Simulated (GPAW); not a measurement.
# Angle-resolved view of monolayer T-TaSe2, part 3 of 5

How far below the vacuum do the levels of monolayer T-TaSe2 lie, and where along the normal do they sit? The plain 1×1 cell leaves out the charge-density wave that the real sheet forms. Spin–orbit coupling is left out of the bands unless a step names it.

GPAW 26.7.0; DFT, PBEsol, PAW datasets of GPAW, plane waves, scalar-relativistic.

So far: Set-up; The crystal that the slab is cut from; Relaxation.

## Step 4: Bands by layer

The main run: bands along the zone's path, the DOS and the planar potential.

Contents of run.py:

```python
import json
import numpy as np
from ase import Atoms
from ase.parallel import paropen
from gpaw import GPAW, PW, FermiDirac, Mixer, MixerDif, setup_paths

setup_paths.insert(0, '.')
atoms = Atoms(['Se', 'Ta', 'Se'],
              cell=[[3.492971, 0.0, 0.0], [-1.746485, 3.025002, 0.0], [0.0, 0.0, 18.269615]],
              scaled_positions=[[0.666667, 0.333333, 0.589151], [-0.0, 0.0, 0.500003], [0.333333, 0.666667, 0.410862]],
              pbc=(True, True, True),
              magmoms=[0.0, -0.6, 0.0])
params = dict(mode=PW(420),
              xc='PBEsol',
              kpts={'size': (12, 12, 1), 'gamma': True},
              occupations=FermiDirac(0.05),
              nbands=-8,
              maxiter=200,
              txt='gs.txt',
              mixer=MixerDif(0.05, 8, 80))
atoms.calc = calc = GPAW(**params)
atoms.get_potential_energy()
ef = calc.get_fermi_level()
nk, ns = len(calc.get_ibz_k_points()), calc.get_number_of_spins()
out = dict(free=atoms.get_potential_energy(force_consistent=True), ef=ef, nel=calc.get_number_of_electrons(), cell=atoms.cell[:], frac=atoms.get_scaled_positions(wrap=False),
           eig=[[calc.get_eigenvalues(k, s) for k in range(nk)] for s in range(ns)], forces=atoms.get_forces(apply_constraint=False), moments=atoms.get_magnetic_moments())
out['v'] = calc.get_electrostatic_potential().mean(axis=(0, 1))
out['site_potential'] = calc.get_atomic_electrostatic_potentials()
dos = calc.dos(shift_fermi_level=False)
e = ef + np.arange(-30, 12, 0.05)
out['e'], out['dos'] = e - ef, dos.raw_dos(e, width=0.15)
kpts = [[0.333333, 0.333333, 0.0], [0.316667, 0.316667, 0.0], [0.3, 0.3, 0.0], [0.283333, 0.283333, 0.0], ..., [0.35, 0.3, 0.0]]  # list cut here
bands = calc.fixed_density(kpts=kpts, symmetry='off', txt='bands.txt', convergence={'bands': -2})
out['band_e'] = [[bands.get_eigenvalues(k, s) for k in range(len(kpts))] for s in range(ns)]
bands.write('bands.gpw', mode='all')
with paropen('out.json', 'w') as f:
    json.dump(out, f, default=lambda a: a.tolist())
```

On the command line:

```sh
gpaw-setup -f PBEsol Se > setup.log
gpaw-setup -f PBEsol Ta > setup.log
OMP_NUM_THREADS=1 mpirun -n 4 gpaw python run.py > run.log
```

Numbers of over 12 decimals in the logs are rounded to 6 here.

Output:

```text
__  _  _
 | _ |_)|_||  |
 |__||  | ||/\| - 26.7.0

units:  Angstrom and eV
cores:  4
OpenMP: True

Versions:

Paths:

Git-hashes:

OMP_NUM_THREADS: 1

Environment variables:
  GPAW_CPUPY:          False
  GPAW_DEBUG:          False
  GPAW_MPI_BACKEND:    cgpaw
  GPAW_MPI_OPTIONS:    None
  GPAW_NO_C_EXTENSION: False
  GPAW_NO_GPU_MPI:     False
  GPAW_TRACE:          False
  GPAW_USE_GPUS:       False

Input parameters:
  mode=PW(ecut=420.0),
  kpts=MonkhorstPack(size=(12, 12, 1), gamma=True),
  maxiter=200,
  mixer=Pulay(name='pulay', nmaxold=8, beta=0.05, weight=80, sigma=0.015, g_ss=None),
  nbands=-8,
  occupations=Occupations(name='fermi-dirac', width=0.05, fixmagmom=False),
  xc=XC(name='PBEsol')

Diagonalizing LCAO Hamiltonian
Converting LCAO to pw mode

            Se

       Ta
         Se

Atoms  # Å, Bohr magnetons
|   | symbol |         x |        y |         z |    initial magnetic moments |
|---|--------|-----------|----------|-----------|-----------------------------|
| 0 |     Se |  1.746487 | 1.008333 | 10.763562 | ( 0.0000,  0.0000,  0.0000) |
| 1 |     Ta |  0.000000 | 0.000000 |  9.134862 | ( 0.0000,  0.0000, -0.6000) |
| 2 |     Se | -0.000001 | 2.016669 |  7.506291 | ( 0.0000,  0.0000,  0.0000) |

Unit cell  # Å
| periodic |         x |        y |         z |   lengths |     angles |
|----------|-----------|----------|-----------|-----------|------------|
|      yes |  3.492971 | 0.000000 |  0.000000 |  3.492971 |  90.000000 |
|      yes | -1.746485 | 3.025002 |  0.000000 |  3.492971 |  90.000000 |
|      yes |  0.000000 | 0.000000 | 18.269615 | 18.269615 | 119.999990 |

Number of symmetries: 1
Symmetry operations  # r_c * U_cc + t_c -> r_c
|   | kind |            matrix            |
|---|------|------------------------------|
| 0 |  E   |  1, 0, 0,  0, 1, 0,  0, 0, 1 |

BZ-sampling:
  Number of BZ points: 144
  Number of IBZ points: 74

  Monkhorst-Pack size: [12, 12, 1]
  Monkhorst-Pack shift: [0.041667, 0.041667, 0.0]

K-points  # in reciprocal-cell coordinates
|     |                                coordinates |     weight |
|-----|--------------------------------------------|------------|
|   0 | ( -0.00000000,  -0.00000000,   0.00000000) | 0.00694444 |
|   1 | ( -0.00000000,   0.08333333,   0.00000000) | 0.01388889 |
|   2 | ( -0.00000000,   0.16666667,   0.00000000) | 0.01388889 |
|   3 | ( -0.00000000,   0.25000000,   0.00000000) | 0.01388889 |
|   4 | ( -0.00000000,   0.33333333,   0.00000000) | 0.01388889 |
|   5 | ( -0.00000000,   0.41666667,   0.00000000) | 0.01388889 |
|   6 | ( -0.00000000,   0.50000000,   0.00000000) | 0.00694444 |
|   7 | (  0.08333333,  -0.41666667,   0.00000000) | 0.01388889 |
|   8 | (  0.08333333,  -0.33333333,   0.00000000) | 0.01388889 |
|   9 | (  0.08333333,  -0.25000000,   0.00000000) | 0.01388889 |
| ... |                                            |            |
|  73 | (  0.50000000,   0.50000000,   0.00000000) | 0.00694444 |

Plane wave coefficients: 3800
Cutoff: 420.0 eV

Spin-components: 2 (collinear spins)
Bands:           21
Projectors:      16
Spin-degeneracy: 1
Datatype:        complex128

  Storage: CPU
  Wave functions: 187_126_464 bytes (46_781_616 per core)
  Projectors: 102_474_016 bytes (25_618_504 per core)

Parallelization:
  kpt:    4
  domain: 1
  band:   1

Density:
  Valence electrons: 25.0
  Components: 2
  Grid points: [18 18 90]
  Charge: 0.0  # |e|

Potential:
  Grid points: [18 18 90]

species:
  Se:
    name:    Selenium
    Z:       34.0
    valence: 6
    core:    28
    charge:  0.0  # [|e|]
    compensation charges:
      type: gauss
      rc: 0.27  # [Å]
      lmax: 2
    cutoffs:
      filter: 1.77  # [Å]
      core: 2.67  # [Å]
    projectors
    | kind |    occ | energy [eV] | rcut [Å] |
    |------|--------|-------------|----------|
    |   4s |  2.000 |     -17.281 |    0.847 |
    |   4p |  4.000 |      -6.511 |    1.005 |
    |    s |        |       9.930 |    0.847 |
    |    p |        |      20.700 |    1.005 |
    |    d |        |       0.000 |    0.847 |

    Using partial waves for Se as LCAO basis

  Ta:
    name:    Tantalum
    Z:       73.0
    valence: 13
    core:    60
    charge:  0.0  # [|e|]
    compensation charges:
      type: gauss
      rc: 0.42  # [Å]
      lmax: 2
    cutoffs:
      filter: 2.36  # [Å]
      core: 3.45  # [Å]
    projectors
    | kind |    occ | energy [eV] | rcut [Å] |
    |------|--------|-------------|----------|
    |   5s |  2.000 |     -72.818 |    1.365 |
    |   6s |  2.000 |      -5.457 |    1.365 |
    |   5p |  6.000 |     -39.444 |    1.349 |
    |   6p |  0.000 |      -1.369 |    1.349 |
    |   5d |  3.000 |      -3.632 |    1.307 |
    |    d |        |      23.579 |    1.307 |

    Using partial waves for Ta as LCAO basis

Reference energy: -556162.803519  # eV

eigensolver:
  PPCG
  Converge bands: occupied
  niter=2

density mixing:
  Pulay-Mixer
  Linear mixing parameters: 0.05
  Old densities: 8
  Fourier metric: weight=80, sigma=0.015

occupation numbers:
  Fermi-Dirac:
    width: 0.0500  # eV

poisson solver:
  ecut: 3360.0  # eV

xc functional:
  name: PBEsol with 2 nearest neighbor stencil

Initialization done in: 2.097 s

convergence criteria:
- Maximum [total energy] change in last 3 cyles: 0.0005 eV / valence electron
- Maximum integral of absolute [dens]ity change: 0.0001 electrons / valence electron
- Maximum integral of absolute [eigenst]ate change: 4e-08 eV^2 / valence electron
maximum number of iterations: 200

SCF iterations
|iter     |     time |      energy | eigst |  dens |  magmom |
|---------|----------|-------------|-------|-------|---------|
|iter:   1|       0s |  -20.892016 | +0.00 |       |  -0.5990|
|iter:   2|       5s |  -20.839286 | -1.67 | -1.08 |  -0.5775|
|iter:   3|      11s |  -20.640680 | -1.70 | -1.12 |  -0.4537|
|iter:   4|      16s |  -20.625490 | -2.82 | -1.33 |  -0.4222|
|iter:   5|      22s |  -20.608622 | -2.20 | -1.38 |  -0.2849|
|iter:   6|      28s |  -20.621961 | -2.43 | -1.65 |  -0.1669|
|iter:   7|      33s |  -20.609557 | -2.57 | -1.80 |  -0.1315|
|iter:   8|      39s |  -20.609741c| -4.09 | -2.17 |  -0.0970|
|iter:   9|      44s |  -20.609447c| -3.84 | -2.31 |  -0.0766|
|iter:  10|      50s |  -20.609609c| -5.17 | -2.55 |  -0.0674|
|iter:  11|      55s |  -20.609864c| -5.42 | -2.63 |  -0.0510|
|iter:  12|      61s |  -20.610088c| -5.43 | -2.80 |  -0.0322|
|iter:  13|      67s |  -20.610158c| -5.98 | -2.98 |  -0.0250|
|iter:  14|      72s |  -20.610259c| -5.16 | -3.03 |  -0.0015|
|iter:  15|      78s |  -20.610259c| -6.65 | -3.88 |  -0.0016|
|iter:  16|      83s |  -20.610260c| -6.99 | -3.92 |  -0.0004|
|iter:  17|      89s |  -20.610260c| -7.62c| -4.15c|  -0.0009|

Converged in 17 steps
SCF loop duration: 94.039 s (5.532 s/step)
Energy contributions relative to reference atoms: (reference = -556162.803519)

Energy contributions:
  Kinetic:          20.424013
  Coulomb:         -21.856844
  Zero:             -0.377018
  External:          0.000000
  Xc:              -18.794238
  Entropy:          -0.012346
  Spinorbit:         0.000000
  ----------------------------
  Free energy:     -20.616433
  Extrapolated:    -20.610260

dipole moment: (-6.275063, -10.868785, 0.000114)  # |e|*Ang

Total magnetic moment: (0.000000, 0.000000, -0.000921)

Local magnetic moments
|        x |        y |         z |
|----------|----------|-----------|
| 0.000000 | 0.000000 |  0.000063 |  # Se   0
| 0.000000 | 0.000000 | -0.000643 |  # Ta   1
| 0.000000 | 0.000000 |  0.000063 |  # Se   2

Fermi level: -0.434
Eigenvalues  # (at kpt = [-0.000, -0.000, 0.000])
| band index |      eig [eV] | occ [0-1] |      eig [eV] | occ [0-1] |
|------------|---------------|-----------|---------------|-----------|
|          0 |       -69.070 |     1.000 |       -69.071 |     1.000 |
|        ... |               |           |               |           |
|          4 |       -15.071 |     1.000 |       -15.070 |     1.000 |
|          5 |       -13.904 |     1.000 |       -13.904 |     1.000 |
|          6 |        -6.425 |     1.000 |        -6.425 |     1.000 |
|          7 |        -3.661 |     1.000 |        -3.661 |     1.000 |
|          8 |        -3.661 |     1.000 |        -3.661 |     1.000 |
|          9 |        -2.846 |     1.000 |        -2.846 |     1.000 |
|         10 |        -0.585 |     0.954 |        -0.585 |     0.953 |
|         11 |        -0.585 |     0.954 |        -0.585 |     0.953 |
|         12 |        -0.320 |     0.093 |        -0.321 |     0.094 |
|         13 |        -0.320 |     0.093 |        -0.321 |     0.094 |
|         14 |        -0.234 |     0.018 |        -0.236 |     0.019 |
|         15 |         3.420 |     0.000 |         3.420 |     0.000 |
|         16 |         3.584 |     0.000 |         3.584 |     0.000 |
|         17 |         3.584 |     0.000 |         3.584 |     0.000 |
|         18 |         4.062 |     0.000 |         4.061 |     0.000 |
|         19 |         4.365 |     0.000 |         4.365 |     0.000 |
|         20 |         4.812 |     0.000 |         4.812 |     0.000 |

No gap
No difference between direct/indirect transitions

Forces  # eV/Ang
|        x |        y |        z |
|----------|----------|----------|
| -0.00001 |  0.00001 |  0.00374 |  # Se   0
|  0.00000 | -0.00000 |  0.00137 |  # Ta   1
|  0.00001 | -0.00001 | -0.00512 |  # Se   2

Force computation time: 0.281  # s
```

Elapsed: 2.3 min, on 4 MPI ranks of Arm Neoverse V1, shared host.

Numbers from this step:

```yaml
fermi_energy: -0.4337 eV
site_moments: 0, -0.001, 0 μB
absolute_magnetization: 0 μB
dos_at_the_fermi_level: 1.526 states/eV/cell
```

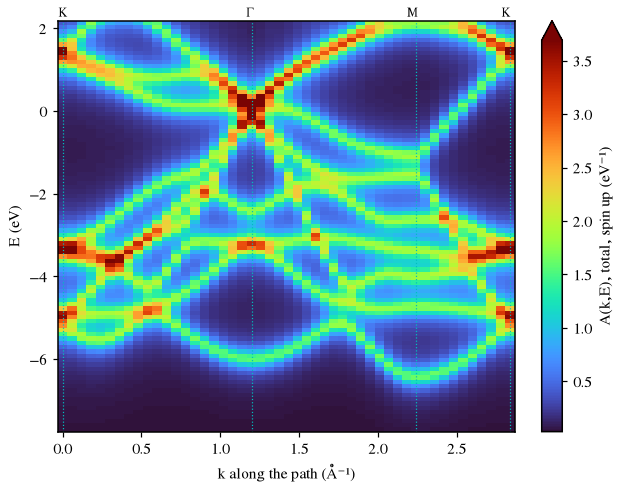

A(k,E), total, spin up over k along the path and E. Zero: Fermi level.

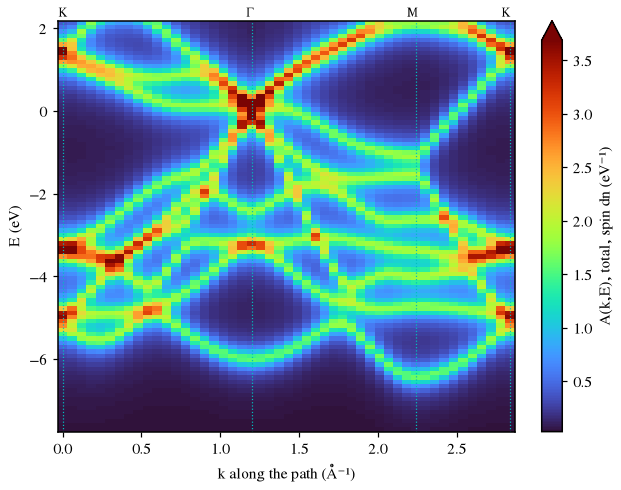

A(k,E), total, spin dn over k along the path and E. Zero: Fermi level.

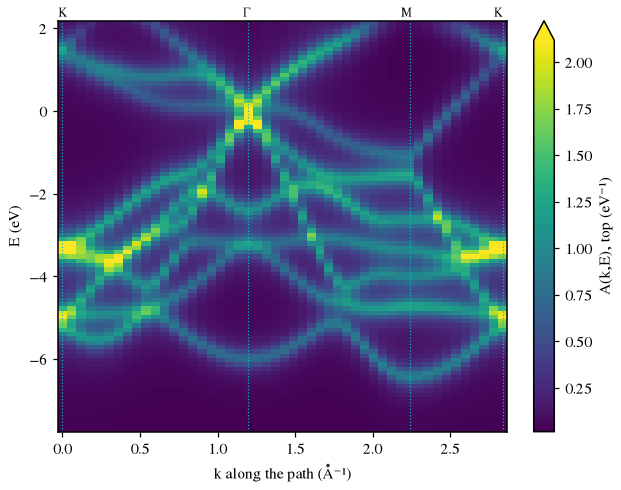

A(k,E), top over k along the path and E. Zero: Fermi level.

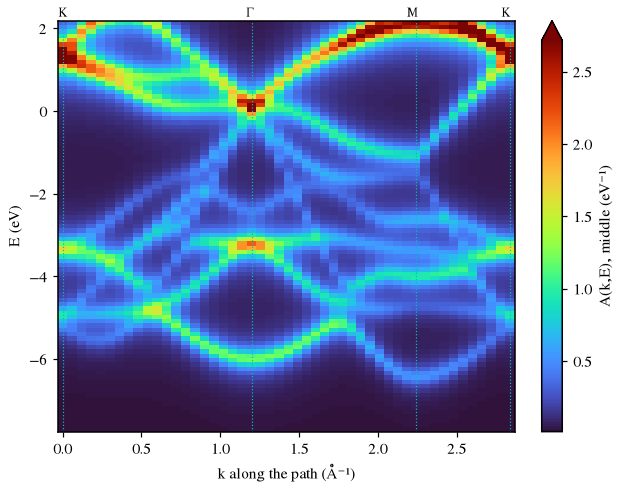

A(k,E), middle over k along the path and E. Zero: Fermi level.

Peaks of A(k,E) at the labelled points: for each region the eleven nearest the zero at most, each over 6 % of that point's highest, and the highest may be left out; weight and spread sum the levels within three half widths or 0.3 eV, so near peaks share levels. Peaks of the spectral function, the first 40 of 43 rows:

```csv
point,weight on,E (eV),A (1/eV),weight near the peak,rms spread of levels (eV)
K,total,-4.94,7.472,6,0.148
K,total,-3.34,9.696,6,0.002
K,total,1.46,7.772,6,0.115
K,top,-4.94,2.182,1.793,0.151
K,top,-3.34,3.066,1.901,0.002
K,top,1.46,1.283,0.865,0.083
K,middle,-4.92,0.985,0.698,0.125
K,middle,-3.34,1.682,1.041,0.001
K,middle,1.44,3.543,2.907,0.121
Γ,total,-6,3.239,2,0
Γ,total,-3.22,6.622,4,0
Γ,total,-2.42,3.667,2,0
Γ,total,0.1,11.43,10,0.147
Γ,top,-6,0.762,0.471,0
Γ,top,-3.22,1.246,0.735,0
Γ,top,-2.42,1.101,0.631,0
Γ,top,-0.14,2.885,2.37,0.152
Γ,middle,-6,1.242,0.772,0
Γ,middle,-3.22,2.201,1.362,0
Γ,middle,-2.44,0.444,0.184,0
Γ,middle,0.12,3.405,2.245,0.065
M,total,-6.42,3.281,2,0
M,total,-4.72,3.577,2,0
M,total,-4,3.825,2,0
M,total,-3.36,3.84,2,0
M,total,-2.64,3.67,2,0
M,total,-1.56,3.845,4,0.244
M,total,-1.08,3.775,4,0.244
M,total,2.1,3.665,4,0.251
M,top,-6.42,0.913,0.555,0
M,top,-4.72,1.271,0.734,0
M,top,-4,1.018,0.517,0
M,top,-3.36,1.026,0.527,0
M,top,-2.62,1.103,0.607,0
M,top,-1.56,1.309,1.137,0.234
M,top,-1.1,0.852,1.137,0.234
M,middle,-6.42,0.531,0.324,0
M,middle,-4.7,0.319,0.141,0
M,middle,-4,1.001,0.579,0
M,middle,-3.36,0.571,0.269,0
```

From the Fermi level. Planar mean, electrostatic potential against z:

```csv
z (Å),"planar mean, electrostatic potential (eV)"
0,4.72
1,4.72
2,4.72
3,4.72
4,4.72
5,4.69
6,4.22
7,-5.07
8,-8.13
9,-18.3
10,-5.95
11,-13.4
12,3.57
13,4.66
14,4.71
15,4.72
16,4.72
17,4.72
18,4.72
```

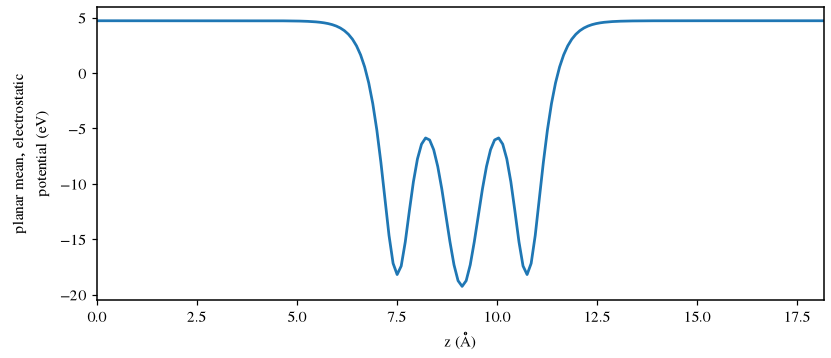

Planar mean, electrostatic potential, plotted against z.

The DOS has structure finer than the step of the table below, so its rows give means over 1 eV, whole bins alone (the curve runs from -15.9 to 4.4 eV). Peaks (eV: height): -13.2: 4.98, -4.8: 4.85, -3.4: 4.54, -2.3: 3.04, 2.0: 3.15, 2.4: 2.77, 3.9: 2.89.

DOS against E, zero at the Fermi level; means over each step:

```csv
E (eV),DOS (states/eV/cell)
-15,0.0806
-14,0.813
-13,3.10
-12,0.00155
-11,0
-10,0
-9,0
-8,0
-7,0.0138
-6,1.14
-5,2.46
-4,2.63
-3,3.17
-2,2.13
-1,0.791
0,1.42
1,1.75
2,2.34
3,1.48
```

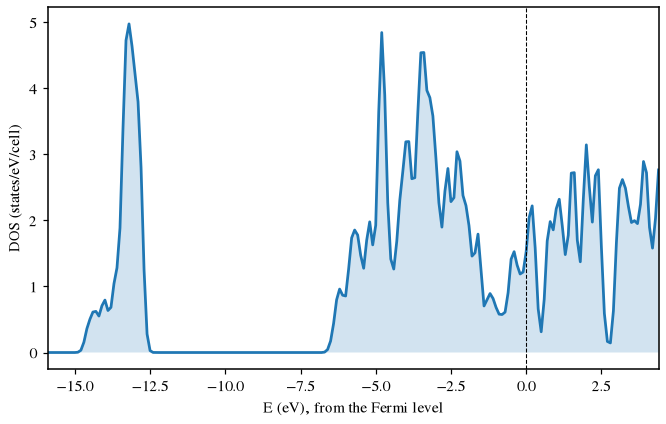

DOS against E.

Electrostatic potential energy averaged over the atom's compensation charge by atom:

```csv
atom,electrostatic potential energy averaged over the atom's compensation charge (eV)
Se1,-183
Ta2,-93
Se3,-183
```

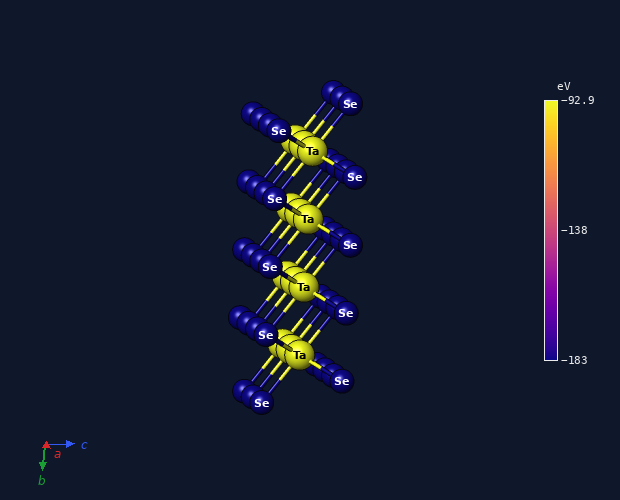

Atoms coloured by electrostatic potential energy averaged over the atom's compensation charge. 2×3×1 cells are drawn. Some periodic images of atoms are drawn too.

States with weight above 0.08 nearest the zero at K of the zone, within the window kept, -6.4 to 2.2 eV (levels that the program groups as degenerate share a row):

```csv
E (eV),"weight, total","weight, top","weight, middle",spin
-4.92,2.00,0.57,0.28,down
-4.92,2.00,0.57,0.28,up
-3.33,2.00,0.54,0.51,down
-3.33,2.00,0.54,0.51,up
-3.33,1.00,0.41,0.01,down
-3.33,1.00,0.41,0.01,up
1.23,1.00,0.06,0.61,down
1.23,1.00,0.06,0.61,up
1.48,2.00,0.38,0.84,down
1.48,2.00,0.38,0.84,up
```

States with weight above 0.08 nearest the zero at Γ of the zone, within the window kept, -6.4 to 2.2 eV (levels that the program groups as degenerate share a row):

```csv
E (eV),"weight, total","weight, top","weight, middle",spin
-3.23,2.00,0.37,0.68,down
-3.23,2.00,0.37,0.68,up
-2.41,1.00,0.32,0.09,down
-2.41,1.00,0.32,0.09,up
-0.15,2.00,0.78,0.05,down
-0.15,2.00,0.78,0.05,up
0.11,2.00,0.16,0.90,down
0.11,2.00,0.16,0.90,up
0.20,1.00,0.25,0.17,down
0.20,1.00,0.25,0.17,up
```

States with weight above 0.08 nearest the zero at M of the zone, within the window kept, -6.4 to 2.2 eV (levels that the program groups as degenerate share a row):

```csv
E (eV),"weight, total","weight, top","weight, middle",spin
-3.36,1.00,0.26,0.14,down
-3.36,1.00,0.26,0.14,up
-2.63,1.00,0.30,0.18,down
-2.63,1.00,0.30,0.18,up
-1.56,1.00,0.36,0.06,down
-1.56,1.00,0.36,0.06,up
-1.07,1.00,0.20,0.26,down
-1.07,1.00,0.20,0.26,up
2.09,1.00,0.01,0.78,down
2.09,1.00,0.01,0.78,up
```

The largest force component on a free atom is 0.005 eV/Å, so the atoms are at rest for these settings too. The starting moments died away, so the state found is non-magnetic.

(Part 3 of 5 ends here.)

[Logs are printed without paths, hosts, clocks, repeated set-up lines and the standing remarks that a program may print on its own settings, such as how far it seeks lower states.]

[Hosts, paths, dates, database ids (printed as entryN), source tags and the programs' standing remarks are cut or masked in the printed files.]

[Maps of the electrostatic potential energy from the unnamed code leave out the sawtooth potential of an applied field or a dipole correction, so their vacuum need not be flat; work functions include it.]
